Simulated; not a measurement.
## Y_Ca (−1) in a 54-atom cell of CaO (Fm-3m)

Wanted: the geometry of Y_Ca at charge −1 in CaO (Fm-3m), and the states that it brings. We take a cell of 54 host atoms with 1 Ca taken out and 1 Y put in.

Program: an electronic-structure code. Level of theory: plane-wave PAW DFT, r2SCAN; relaxation and single points of a defect supercell at fixed charge in a uniform background. Results are calculated unless marked as measured.

### 1. The starting structure

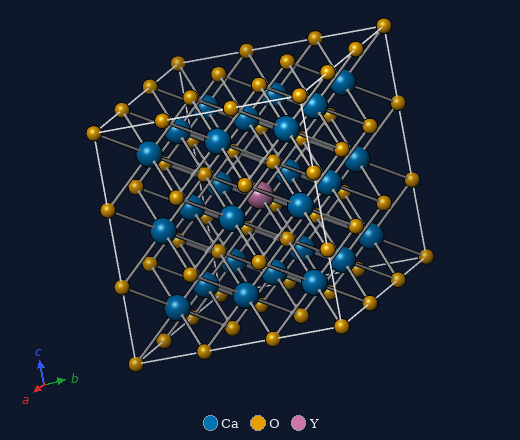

The cell as given, slightly off an axis (calcium blue, oxygen orange, yttrium pink). Bonds to atoms that aren't drawn are left out. Some periodic images of atoms are drawn too.

The cell holds 54 atoms: 26 Ca, 27 O and 1 Y. Cell: a = 10.173 Å, b = 10.173 Å, c = 10.173 Å, α = 60.0°, β = 60.0°, γ = 60.0°. It derives from CaO (space group Fm-3m). Nearest the centre at fractional (0.667, 0.667, 0.333): Y51 at 0.00 Å, O28 at 2.40 Å, O44 at 2.40 Å, O32 at 2.40 Å, O34 at 2.40 Å, O46 at 2.40 Å, O50 at 2.40 Å, Ca21 at 3.39 Å. The cell carries charge −1.

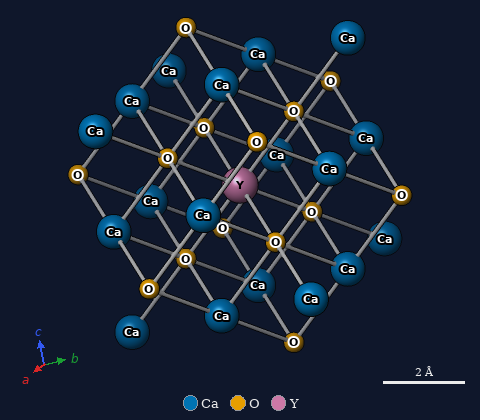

The atoms within 5 Å of the centre.

As a file:

```xyz
54
Lattice="0.0000 7.1931 7.1931 7.1931 0.0000 7.1931 7.1931 7.1931 0.0000" Properties=species:S:1:pos:R:3 pbc="T T T"
Ca    0.0000    0.0000    0.0000
O     2.3977    2.3977    2.3977
Ca    2.3977    2.3977    0.0000
O     4.7954    4.7954    2.3977
Ca    4.7954    4.7954    0.0000
O     7.1931    7.1931    2.3977
Ca    2.3977    0.0000    2.3977
O     4.7954    2.3977    4.7954
Ca    4.7954    2.3977    2.3977
O     7.1931    4.7954    4.7954
Ca    7.1931    4.7954    2.3977
O     9.5908    7.1931    4.7954
Ca    4.7954    0.0000    4.7954
O     7.1931    2.3977    7.1931
Ca    7.1931    2.3977    4.7954
O     9.5908    4.7954    7.1931
Ca    9.5908    4.7954    4.7954
O    11.9885    7.1931    7.1931
Ca    0.0000    2.3977    2.3977
O     2.3977    4.7954    4.7954
Ca    2.3977    4.7954    2.3977
O     4.7954    7.1931    4.7954
Ca    4.7954    7.1931    2.3977
O     7.1931    9.5908    4.7954
Ca    2.3977    2.3977    4.7954
O     4.7954    4.7954    7.1931
Ca    4.7954    4.7954    4.7954
O     7.1931    7.1931    7.1931
Ca    7.1931    7.1931    4.7954
O     9.5908    9.5908    7.1931
Ca    4.7954    2.3977    7.1931
O     7.1931    4.7954    9.5908
Ca    7.1931    4.7954    7.1931
O     9.5908    7.1931    9.5908
Ca    9.5908    7.1931    7.1931
O    11.9885    9.5908    9.5908
Ca    0.0000    4.7954    4.7954
O     2.3977    7.1931    7.1931
Ca    2.3977    7.1931    4.7954
O     4.7954    9.5908    7.1931
Ca    4.7954    9.5908    4.7954
O     7.1931   11.9885    7.1931
Ca    2.3977    4.7954    7.1931
O     4.7954    7.1931    9.5908
Ca    4.7954    7.1931    7.1931
O     7.1931    9.5908    9.5908
Ca    7.1931    9.5908    7.1931
O     9.5908   11.9885    9.5908
Ca    4.7954    4.7954    9.5908
O     7.1931    7.1931   11.9885
Y     7.1931    7.1931    9.5908
O     9.5908    9.5908   11.9885
Ca    9.5908    9.5908    9.5908
O    11.9885   11.9885   11.9885
```

Screening for the image-charge correction: ε∞ = 3.85, ε0 = 16.67, computed on the host (DFPT, PBEsol, on the r2SCAN cell), and a cell off the functional's own equilibrium shifts the ionic part.

The cell's shortest repeat is 10.2 Å.

The total moment is held at 2 μB.

### 2. Relaxing the atoms, r2SCAN

Random displacements of about 0.05 Å break the site symmetry at the start, so that the relaxation can reach a distorted minimum if there is one. Forces are taken at one point at (¼, ¼, ¼). The cell holds 1 electron more than the neutral one, with a uniform background that keeps it neutral on the whole. The moment is locked at 2 μB to get this spin state; other moments, where tried, are runs of their own.

The input, qm1_M2.relax/input.yaml:

```yaml
crystal:
  lattice:
    - [0.0, 2.39769239, 2.39769239]
    - [2.39769239, 0.0, 2.39769239]
    - [2.39769239, 2.39769239, 0.0]
  atoms:
    - { symbol: Ca, position: [0.0, 0.0, 0.0] }
    - { symbol: O, position: [0.5, 0.5, 0.5] }
  supercell: [3, 3, 3]
  defects: [{ substitution: { at: 50, symbol: "Y" } }]
total_charge: -1
basis:
  ecutwfc: 500
  xc_grid: 2
hamiltonian:
  xc: r2scan
  pseudopotentials: { kind: paw, paw: { folder: soft_1 } }
kpoints:
  mp_grid: { grid: [1, 1, 1], shift: [0.25, 0.25, 0.25] }
magnetization:
  spin_polarized: true
  initial_magnetization: 2
  spin_locking: { lock_magnetization: hard }
scf:
  occupations: { method: fixed }
  max_iter: 100
output:
  forces: true
  charged_corrections: { epsilon: 3.85, static_epsilon: 16.67 }
relax:
  f_tol: 0.02
  max_steps: 80
  random_displacement: { amplitude: 0.05, seed: 7271 }
checkpoint:
  write: "../qm1_M2.relax.run"
  compress: false
  write_wavefunctions: true
  write_every: 100000
```

Launch:

```sh
> dft run input.yaml --threads 4 --pin off --max-ram 7536MiB --backend cpu --events-out ev --progress --plain --runs-dir out
```

Numbers of over 12 decimals in the logs are rounded to 6 here.

Output:

```text
[... repeated set-up lines and file paths are left out, and long positions are rounded to six places ...]
Warning: This run holds its total moment fixed (magnetization.spin_locking.lock_magnetization: hard) and mixes its density by anderson or broyden (scf.mixing.algorithm, typed or taken by auto). [...]
Engine: dft, aarch64-unknown-linux-gnu
Pseudopotentials: kind: paw
Pseudopotential: Ca, paw, valence charge 10, recommended cutoff 500 eV (meta_gga), soft_1/Ca.paw
Pseudopotential: O, paw, valence charge 6, recommended cutoff 500 eV (meta_gga), soft_1/O.paw
Pseudopotential: Y, paw, valence charge 11, recommended cutoff 500 eV (meta_gga), soft_1/Y.paw
Functional definition: r2SCAN
  parameter k0 = 0.174
  parameter k1 = 0.065
  parameter a1 = 4.9479
  exchange = r2scan_x(k0 = k0, k1 = k1, a1 = a1)
  correlation = r2scan_c
Crystal: 54 atoms, lattice volume = 744.345 Å³
Basis set: ecut = 500 eV, 18883 PW (Γ), exchange–correlation on 150×150×150 points (8 copies of the dense FFT grid, shifted against one another)
Bands: 272, of which v1, the nominal top of the filled ones, is band 217 counted from 1 (216 counted from 0)
Symmetry: 1 space group operations
k-points: 1
Non-local potential: Ca, projectors of the file, l = 0: 3, l = 1: 2, l = 2: 2
Non-local potential: O, projectors of the file, l = 0: 2, l = 1: 2, l = 2: 1
Non-local potential: Y, projectors of the file, l = 0: 3, l = 1: 2, l = 2: 2, l = 3: 1
PAW form: soft (Blöchl's): semilocal exchange-correlation on the pseudo side does not see the compensation charge
PAW frozen core: Ca, regenerated for the run's functional (the file was generated under x = pbe(κ = 0.804, μ = 0.219515), c = pbe(β = 0.066725))
PAW frozen core: O, regenerated for the run's functional (the file was generated under x = pbe(κ = 0.804, μ = 0.219515), c = pbe(β = 0.066725))
PAW frozen core: Y, regenerated for the run's functional (the file was generated under x = pbe(κ = 0.804, μ = 0.219515), c = pbe(β = 0.066725))
PAW one-centre angular grid: Ca, 302 points (default); XC on 160 Gauss nodes
PAW one-centre angular grid: O, 302 points (default); XC on 160 Gauss nodes
PAW one-centre angular grid: Y, 590 points (default); XC on 160 Gauss nodes
Initial density: superposition of atomic densities (chi_scale 0.1, normalization cell, long waves kept (reshape's long-wave potential 0.04 eV rms))
Starting moments: Σ|m| = 2 μB on 54 of 54 sites
Initial wavefunctions: pseudopotential atomic-orbital guess
Functional: x = r2scan, c = r2scan; τ floored in thin density (d = 2e-4 eV/Å³)
SCF iter   1: F=—  HF=-66669.113145 eV  |F-HF|=—  |Δ(HF+E_count)|=         —  Δρ=4.57e-2 (↑4.57e-2 ↓4.42e-2)  dr2=5.20e1  dr2_τ=3.08e-1  dr2_m=3.05e-2  M=2.000 μB ∫|m|=2.003 μB  β_m=1.20  ethr=3.10e-3  ⟨swp⟩=10.0  Hψ=2615  notcnv=0  defer=102
preconditioner: auto → Resta (q_TF=auto, 2.494 Å⁻¹)  ε∞=3.1  [insulator: Δε(μ)=0.008 eV  Ē_g=18.096 eV  n_scr=180 (ndim 8)  ℏωp=26.5 eV  f_vac=0.000  ε∞_Penn≈3.1]
spin=Collinear: Resta preconditioning applied to the charge; magnetization (m = ρ↑ − ρ↓) channel mixes plain (no charge-response kernel on spin).
SCF iter   2: F=—  HF=-66663.534001 eV  |F-HF|=—  |Δ(HF+E_count)|=    5.58e0  Δρ=1.85e-2 (↑1.84e-2 ↓1.85e-2)  dr2=1.03e1  dr2_τ=2.18e-1  dr2_m=2.33e-3  M=2.000 μB ∫|m|=2.036 μB  β_m=1.20  ethr=3.10e-3  ⟨swp⟩=4.0  Hψ=1124  notcnv=0  defer=101  κ⁻¹=1.0e0(r=1)
SCF iter   3: F=—  HF=-66663.425513 eV  |F-HF|=—  |Δ(HF+E_count)|=   1.08e-1  Δρ=1.14e-2 (↑1.14e-2 ↓1.14e-2)  dr2=4.19e0  dr2_τ=4.71e-2  dr2_m=1.91e-3  M=2.000 μB ∫|m|=2.102 μB  β_m=1.20  ethr=2.38e-3  ⟨swp⟩=4.0  Hψ=966  notcnv=0  defer=101  κ⁻¹=3.6e-2(r=2)
SCF iter   4: F=—  HF=-66664.688077 eV  |F-HF|=—  |Δ(HF+E_count)|=    1.26e0  Δρ=4.99e-3 (↑4.94e-3 ↓4.99e-3)  dr2=7.58e-1  dr2_τ=9.28e-3  dr2_m=3.04e-4  M=2.000 μB ∫|m|=2.187 μB  β_m=1.20  ethr=9.65e-4  ⟨swp⟩=3.0  Hψ=844  notcnv=0  defer=102  κ⁻¹=7.0e-3(r=3)
SCF iter   5: F=—  HF=-66664.877003 eV  |F-HF|=—  |Δ(HF+E_count)|=   1.89e-1  Δρ=2.72e-3 (↑2.63e-3 ↓2.72e-3)  dr2=1.26e-1  dr2_τ=3.56e-3  dr2_m=1.32e-3  M=2.000 μB ∫|m|=2.200 μB  β_m=1.20  ethr=1.75e-4  ⟨swp⟩=3.5  Hψ=896  notcnv=0  defer=105  κ⁻¹=3.2e-3(r=4)
SCF iter   6: F=—  HF=-66664.922094 eV  |F-HF|=—  |Δ(HF+E_count)|=   4.51e-2  Δρ=1.40e-3 (↑1.40e-3 ↓1.37e-3)  dr2=4.04e-2  dr2_τ=7.81e-4  dr2_m=7.75e-5  M=2.000 μB ∫|m|=2.212 μB  β_m=1.20  ethr=2.90e-5  ⟨swp⟩=4.5  Hψ=872  notcnv=0  defer=106  κ⁻¹=2.1e-4(r=5)
SCF iter   7: F=—  HF=-66664.931217 eV  |F-HF|=—  |Δ(HF+E_count)|=   9.12e-3  Δρ=5.74e-4 (↑5.74e-4 ↓5.45e-4)  dr2=8.92e-3  dr2_τ=2.19e-4  dr2_m=2.69e-4  M=2.000 μB ∫|m|=2.212 μB  β_m=1.20  ethr=9.30e-6  ⟨swp⟩=5.5  Hψ=941  notcnv=0  defer=106  κ⁻¹=7.5e-5(r=6)
SCF iter   8: F=—  HF=-66664.935105 eV  |F-HF|=—  |Δ(HF+E_count)|=   3.89e-3  Δρ=2.09e-4 (↑2.09e-4 ↓1.84e-4)  dr2=1.03e-3  dr2_τ=3.03e-5  dr2_m=3.45e-5  M=2.000 μB ∫|m|=2.206 μB  β_m=1.20  ethr=2.06e-6  ⟨swp⟩=3.0  Hψ=911  notcnv=0  defer=106  κ⁻¹=2.0e-5(r=7)
SCF iter   9: F=—  HF=-66664.935437 eV  |F-HF|=—  |Δ(HF+E_count)|=   3.32e-4  Δρ=1.33e-4 (↑1.33e-4 ↓1.33e-4)  dr2=1.88e-4  dr2_τ=1.25e-5  dr2_m=9.40e-7  M=2.000 μB ∫|m|=2.204 μB  β_m=1.20  ethr=2.36e-7  ⟨swp⟩=3.0  Hψ=940  notcnv=0  defer=106  κ⁻¹=2.4e-6(r=8)
SCF iter  10: F=—  HF=-66664.935693 eV  |F-HF|=—  |Δ(HF+E_count)|=   2.57e-4  Δρ=6.49e-5 (↑6.49e-5 ↓6.35e-5)  dr2=4.66e-5  dr2_τ=2.82e-6  dr2_m=4.54e-7  M=2.000 μB ∫|m|=2.203 μB  β_m=1.20  ethr=4.34e-8  ⟨swp⟩=2.5  Hψ=829  notcnv=0  defer=106  κ⁻¹=7.5e-6(r=8)
SCF iter  11: F=-66664.935757 eV  HF=-66664.935756 eV  |F-HF|=8.05e-7  |Δ(HF+E_count)|=   6.26e-5  Δρ=1.67e-5 (↑1.66e-5 ↓1.67e-5)  dr2=5.55e-6  dr2_τ=9.42e-8  dr2_m=2.14e-8  M=2.000 μB ∫|m|=2.202 μB  ethr=2.30e-9  ⟨swp⟩=2.0  Hψ=1449  notcnv=0
SCF 1 converged in 11 iterations: F = -66664.935757 eV  dr2 = 5.55e-6
  greatest PAW one-centre occupation: 0.996 electrons in one spin orbital (limit 2), on the Y atom at site 50 (counted from 0), in its partial waves of l = 0
relax step   1: F+E_penalty+E_count = -66664.93575662 eV  Δ(F+E_penalty+E_count) = +0.000e0 eV  max|allowed force component| = 7.093e-1 eV/Å  Δτ_max = 0.0000 Å  (11 SCF iters, dr2 threshold 1.00e-5 eV, accepted)
[... the SCF cycles and remarks between the steps are left out from here to the last step ...]
relax step   2: F+E_penalty+E_count = -66664.90436115 eV  Δ(F+E_penalty+E_count) = +3.140e-2 eV  max|allowed force component| = 9.057e-1 eV/Å  Δτ_max = 0.1453 Å  (12 SCF iters, dr2 threshold 3.14e-5 eV, rejected (line search))
[...]
SCF iter   3: F=—  HF=-66665.507843 eV  |F-HF|=—  |Δ(HF+E_count)|=   4.73e-5  Δρ=4.43e-5 (↑4.43e-5 ↓4.35e-5)  dr2=5.41e-5  dr2_τ=8.17e-7  dr2_m=2.16e-8  M=2.000 μB ∫|m|=2.234 μB  β_m=1.20  ethr=4.19e-8  ⟨swp⟩=2.0  Hψ=747  notcnv=0  defer=96  κ⁻¹=3.8e-2(r=2)
SCF iter   4: F=—  HF=-66665.509319 eV  |F-HF|=—  |Δ(HF+E_count)|=   1.48e-3  Δρ=1.91e-5 (↑1.71e-5 ↓1.91e-5)  dr2=6.59e-6  dr2_τ=1.71e-7  dr2_m=5.03e-8  M=2.000 μB ∫|m|=2.234 μB  β_m=1.20  ethr=1.25e-8  ⟨swp⟩=2.0  Hψ=819  notcnv=0  defer=96  κ⁻¹=2.8e-3(r=3)
SCF iter   5: F=—  HF=-66665.509320 eV  |F-HF|=—  |Δ(HF+E_count)|=   1.21e-6  Δρ=8.06e-6 (↑7.80e-6 ↓8.06e-6)  dr2=1.45e-6  dr2_τ=3.67e-8  dr2_m=1.77e-8  M=2.000 μB ∫|m|=2.234 μB  β_m=1.20  ethr=1.52e-9  ⟨swp⟩=2.0  Hψ=859  notcnv=0  defer=96  κ⁻¹=3.9e-4(r=4)
SCF iter   6: F=—  HF=-66665.509320 eV  |F-HF|=—  |Δ(HF+E_count)|=   7.45e-8  Δρ=3.77e-6 (↑3.65e-6 ↓3.77e-6)  dr2=4.37e-7  dr2_τ=7.23e-9  dr2_m=1.92e-9  M=2.000 μB ∫|m|=2.234 μB  β_m=1.20  ethr=3.34e-10  ⟨swp⟩=2.0  Hψ=879  notcnv=0  defer=96  κ⁻¹=7.6e-5(r=5)
SCF iter   7: F=—  HF=-66665.509320 eV  |F-HF|=—  |Δ(HF+E_count)|=   1.85e-8  Δρ=1.62e-6 (↑1.43e-6 ↓1.62e-6)  dr2=5.38e-8  dr2_τ=1.29e-9  dr2_m=3.54e-9  M=2.000 μB ∫|m|=2.234 μB  β_m=1.20  ethr=2.30e-11  ⟨swp⟩=2.0  Hψ=1514  notcnv=0  κ⁻¹=3.9e-5(r=6)
SCF iter   8: F=—  HF=-66665.509320 eV  |F-HF|=—  |Δ(HF+E_count)|=   2.13e-8  Δρ=9.81e-7 (↑9.81e-7 ↓8.53e-7)  dr2=2.05e-8  dr2_τ=4.15e-10  dr2_m=9.27e-10  M=2.000 μB ∫|m|=2.234 μB  β_m=1.20  ethr=1.24e-11  ⟨swp⟩=3.0  Hψ=1417  notcnv=0  κ⁻¹=5.2e-6(r=7)
SCF iter   9: F=-66665.509320 eV  HF=-66665.509320 eV  |F-HF|=1.89e-10  |Δ(HF+E_count)|=   5.89e-9  Δρ=6.36e-7 (↑6.36e-7 ↓5.49e-7)  dr2=7.67e-9  dr2_τ=1.86e-10  dr2_m=1.44e-10  M=2.000 μB ∫|m|=2.234 μB  ethr=4.73e-12  ⟨swp⟩=3.0  Hψ=1234  notcnv=0
SCF 7 converged in 9 iterations: F = -66665.509320 eV  dr2 = 7.67e-9
relax step   7: F+E_penalty+E_count = -66665.50932046 eV  Δ(F+E_penalty+E_count) = -7.046e-4 eV  max|allowed force component| = 5.072e-3 eV/Å  Δτ_max = 0.0028 Å  (9 SCF iters, accepted)
NSCF: frozen V_eff on 1 k-points
the band table was solved once a step of the walk had ended and its energy, with any forces and stress, was formed, with the checks that follow a solve (2495 applications of the Hamiltonian). They found nothing against the state; [...]
iter 1 solved again at ethr=1.76e-12 eV; its pass at ethr=3.10e-3 eV (dr2=7.64e-9 eV) is discarded
SCF iter   1: F=—  HF=-66665.509320 eV  |F-HF|=—  |Δ(HF+E_count)|=         —  Δρ=6.36e-7 (↑6.36e-7 ↓5.50e-7)  dr2=7.67e-9  dr2_τ=1.86e-10  dr2_m=1.48e-10  M=2.000 μB ∫|m|=2.234 μB  β_m=1.20  ethr=1.76e-12  ⟨swp⟩=2.0  Hψ=1846  notcnv=0
SCF iter   2: F=-66665.509320 eV  HF=-66665.509320 eV  |F-HF|=1.31e-10  |Δ(HF+E_count)|=   1.27e-9  Δρ=4.90e-7 (↑4.90e-7 ↓4.29e-7)  dr2=5.51e-9  dr2_τ=8.85e-11  dr2_m=3.65e-11  M=2.000 μB ∫|m|=2.234 μB  ethr=1.76e-12  ⟨swp⟩=2.0  Hψ=984  notcnv=0
SCF 8 converged in 2 iterations: F = -66665.509320 eV  dr2 = 5.51e-9
NSCF: frozen V_eff on 1 k-points
the band table was solved once a step of the walk had ended and its energy, with any forces and stress, was formed, with the checks that follow a solve (1746 applications of the Hamiltonian). They found nothing against the state; [...]
SCF converged after 2 iterations
Stability not checked: this state was not tested for a lower state beside it, because the mixer in use, unlike msr1, does not test its closes by its own steps (another_mixer; see scf.mixing.algorithm and scf.lower_state_search)
Magnetization: 2.0000 μB (218.0000 up, 216.0000 down)
Absolute magnetization: 2.2366 μB (∫|ρ↑−ρ↓|, with the PAW one-centre terms)
Spin contamination: 0.0013 ħ² per cell (⟨S²⟩ above its minimum at these occupations)
Per-site moments (μB) at R_I (Å): [(0.029318, 0.986883), (-0.00162418, 0.986849), (0.018752, 0.988053), [... 51 left out ...]
Free energy (F): -66665.509320 eV
Harris-Foulkes:  -66665.509320 eV  (|F-HF|=1.31e-10)
Internal energy: -66665.509320 eV  (E = F + TS)
E sigma→0 (E₀):  -66665.509320 eV
Fermi energy:    12.038747 (↑ 12.038747, ↓ 7.424987) eV
--- Per-component energies (eV) ---
  E_band       = -2977.051729
  E_kinetic    = 11608.629375
  E_local      = -23801.693311  (includes V_loc(G=0)·N_el)
  E_nonlocal   = 3753.154272
  E_hartree    = 7902.970324
  E_xc         = -5461.879598
  E_vxc        = -7760.842302  (∫ρ·V_xc dr)
  E_paw        = -29928.320486  (= ΣΔE_a)
  E_vpaw       = -3057.073587  (= ΣTr[D̂ρ^β])
  E_aug_tail   = 0.007198  (compensation charges beyond the density's cutoff)
  E_vtau       = 474.825960  (kinetic-family band-sum trace: ∫τ·v_τ [+ j·A + Jᵃ·Aᵃ] dr)
  E_ewald      = -30731.623426
  E_core_change = -6.753667  (= ΣΔE_core)
  E_smearing   = -0.000000  (= −TS)
  E_closure    = -0.000000  (closes the sum)
  E_deformation_potential = -19.450700  (in the stress; not in F)
  Σ components = -66665.509320   (vs F -66665.509320, Δ=0.00e0)
--- Forces (eV/Å), atoms counted from 1 ---
  atom   1  Ca    -0.00013540     0.00031369    -0.00241713
  atom   2  O     -0.00112352     0.00173478    -0.00027782
  [... 25 atoms left out ...]
  atom  28  O     -0.00430118    -0.00021015    -0.00377465
  [... 3 atoms left out ...]
  atom  32  O      0.00205683     0.00451146     0.00035672
  atom  33  Ca    -0.00043949     0.00301898    -0.00171967
  atom  34  O      0.00000202    -0.00166705     0.00359209
  atom  35  Ca    -0.00171795     0.00173806     0.00060454
  [... 8 atoms left out ...]
  atom  44  O     -0.00170147     0.00190581    -0.00378699
  atom  45  Ca     0.00272792    -0.00116623     0.00130378
  atom  46  O     -0.00379518    -0.00404892    -0.00049650
  [... 3 atoms left out ...]
  atom  50  O      0.00465801     0.00012196     0.00366405
  atom  51  Y     -0.00102338    -0.00020509     0.00021375
  [... 3 atoms left out ...]
  max |Σ_I F_I| component: 2.25e-2 eV/Å
--- Charged-cell corrections in eV (Makov–Payne, q = -1.000 e, ε = 16.670) ---
  F (periodic)     = -66665.509320  (uncorrected; the corrections below are reported, never added to it)
  E_corr1          = +0.137647  (monopole, q²α_M/2εL)
  F Makov-Payne    = -66665.371673  (F + E_corr1; no measured alignment; for a localised charge, not one spread in a band: unchecked)
  no potential alignment in this run, which stands beside a crystal: run the host's input off dft write-host-input, and read the two finished runs by dft place-levels (neither reads a slab, a wire or a sheet, whose cell leaves a vacuum)
--- Band table (eV) ---
  k-point 0 ↑: bands = ["-33.2275", "-31.4174", "-31.3761", "-31.3622", [... 264 left out ...] "15.9284", "15.9877", "15.9888", "15.9907"]
  k-point 0 ↓: bands = ["-33.1095", "-31.3789", "-31.3367", "-31.3220", [... 264 left out ...] "16.0140", "16.0430", "16.0591", "16.0601"]
--- Relaxed structure (7 steps of the walk, 6 accepted, 0 SCFs on fresh bases) ---
  F+E_penalty+E_count = -66665.50932046 eV   max|allowed force component| = 5.072e-3 eV/Å
  atoms:
    - { symbol: Ca, position: [0.000287, -2.7549635147858736e-5, 0.000216] }
    - { symbol: O, position: [0.166935, 0.166760, 0.165992] }
    [... 25 atoms left out ...]
    - { symbol: O, position: [0.504320, 0.504204, 0.494911] }
    [... 3 atoms left out ...]
    - { symbol: O, position: [0.504241, 0.828191, 0.170610] }
    - { symbol: Ca, position: [0.331082, 0.667151, 0.333760] }
    - { symbol: O, position: [0.505111, 0.828849, 0.495857] }
    - { symbol: Ca, position: [0.332149, 0.666549, 0.667841] }
    [... 8 atoms left out ...]
    - { symbol: O, position: [0.828427, 0.504182, 0.170685] }
    - { symbol: Ca, position: [0.667417, 0.330742, 0.333844] }
    - { symbol: O, position: [0.829307, 0.504832, 0.495913] }
    [... 3 atoms left out ...]
    - { symbol: O, position: [0.829249, 0.828799, 0.171607] }
    - { symbol: Y, position: [0.666770, 0.666511, 0.333272] }
    [... 3 atoms left out ...]
```

Run time: 5.6 min. Hardware: 4 threads of Arm Neoverse V1, shared host; peak memory 3.2 GiB; 22 min of CPU time.

Relaxation path:

```tsv
step	energy less that of the first step (eV)	largest force component (eV/Å)
1	0.0000	0.7093
2	0.0314	0.9057
3	-0.5450	0.1703
4	-0.5670	0.0941
5	-0.5690	0.0912
6	-0.5729	0.0336
7	-0.5736	0.0051
```

Relaxation step 2 was tried and not accepted.

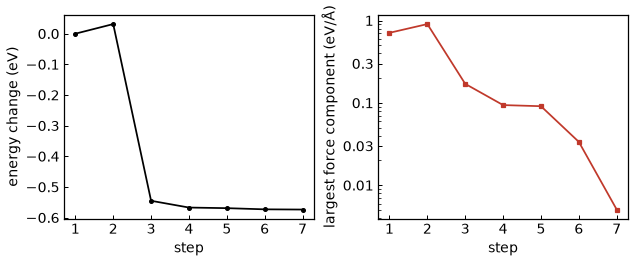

Energy and largest force along the relaxation.

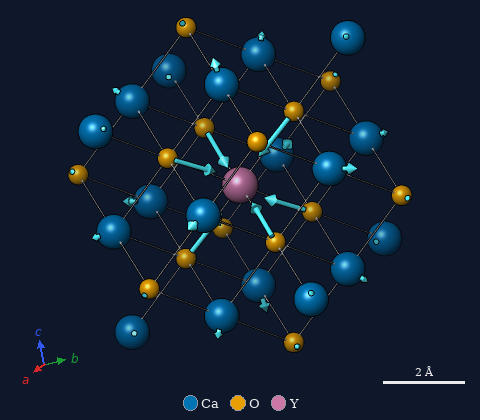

Displacements in the relaxation from the typed sites near the centre, exaggerated; the longest in the cell stands for 0.06 Å.

The atoms that moved most (Å, from the sites as typed, ahead of the random displacement):

```tsv
atom	dx	dy	dz	length
O28	-0.005	-0.006	0.062	0.062
O50	0.005	0.006	-0.062	0.062
O44	0.061	-0.007	-0.005	0.061
O34	-0.060	0.007	0.005	0.061
O46	0.007	-0.059	0.006	0.059
O32	-0.007	0.059	-0.006	0.059
Ca39	0.013	-0.009	0.013	0.021
Ca45	-0.013	0.009	-0.013	0.020
```

The largest force component ends at 0.0051 eV/Å, within the tolerance of 0.02 eV/Å. The energy fell by 0.57 eV, counted from the randomly displaced start.

Neighbours of Y51 at the end:

```tsv
atom	distance (Å)
O28	2.336
O50	2.336
O44	2.337
O34	2.337
O46	2.339
O32	2.339
Ca21	3.402
Ca9	3.402
Ca47	3.403
Ca37	3.403
Ca35	3.404
Ca13	3.404
Ca53	3.409
Ca49	3.409
Ca15	3.409
Ca33	3.409
```

(Part 1 of 2 ends here.)

[Logs are printed without paths, hosts, clocks, repeated set-up lines and the standing remarks that a program may print on its own settings, such as how far it seeks lower states.]

[Hosts, paths, dates, database ids (printed as entryN), source tags and the programs' standing remarks are cut or masked in the printed files.]

[A defect's name tells the site on which it was built; relaxed atoms can leave that site.]

[For some hosts the program warned that the k-mesh of the response run may be too coarse for force constants and the static dielectric constant; such warnings are not shown here.]
